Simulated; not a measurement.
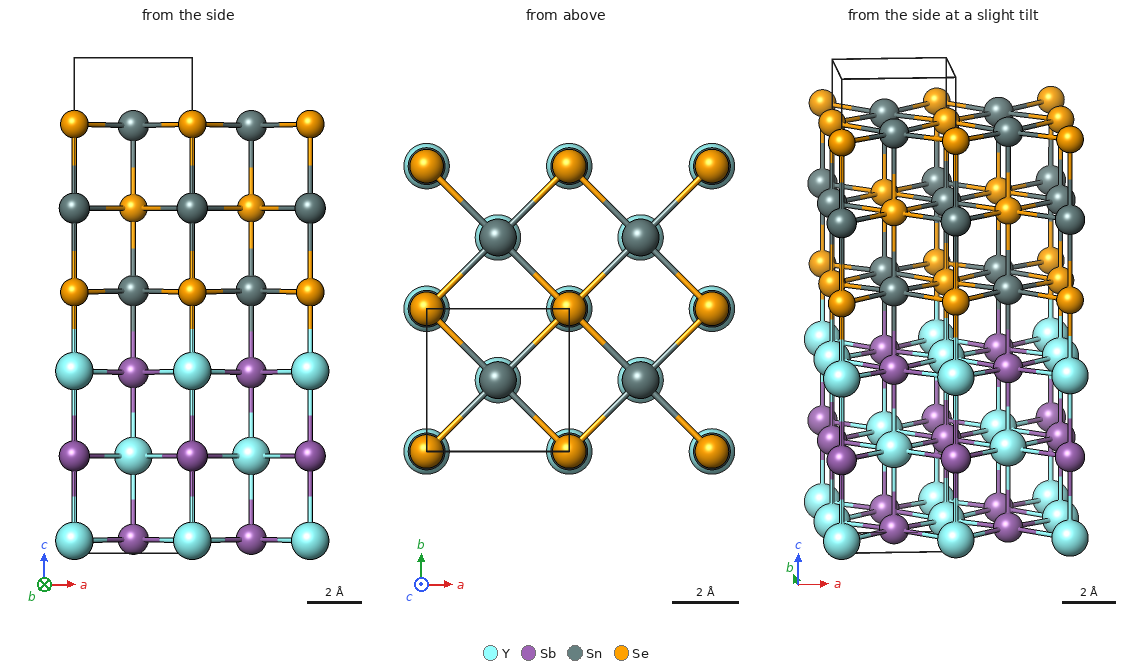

A ball-and-stick picture of a periodic stack of two materials, seen from the side, from above and from the side at a slight tilt; the box is the simulation cell in a reduced setting, and 2×2 cells are drawn in the plane (a layer on the cell's face shows at both ends).

**What are the two materials, and along which planes are they stacked?**

YSb (1 0 0) (Fm-3m, 6 atoms) and SnSe (1 0 0) (Fm-3m, 6 atoms).

**Give the in-plane cell and the period of the stack.**

The in-plane vectors are 4.39 and 4.39 Å long, those of YSb, to which SnSe is strained; the stack repeats after 18.4 Å.

The atoms and the stacking vector were relaxed with DFT PBE, scalar-relativistic, plane waves, PAW, the in-plane cell held. The two parents, named as they started, are listed structures, not always the stable forms, and thin layers can change their stacking on relaxation.

The PBE cell relaxation behind this (12 atoms in its input) took 9 min (wall time) on one thread (processor not recorded). The program was a development build.
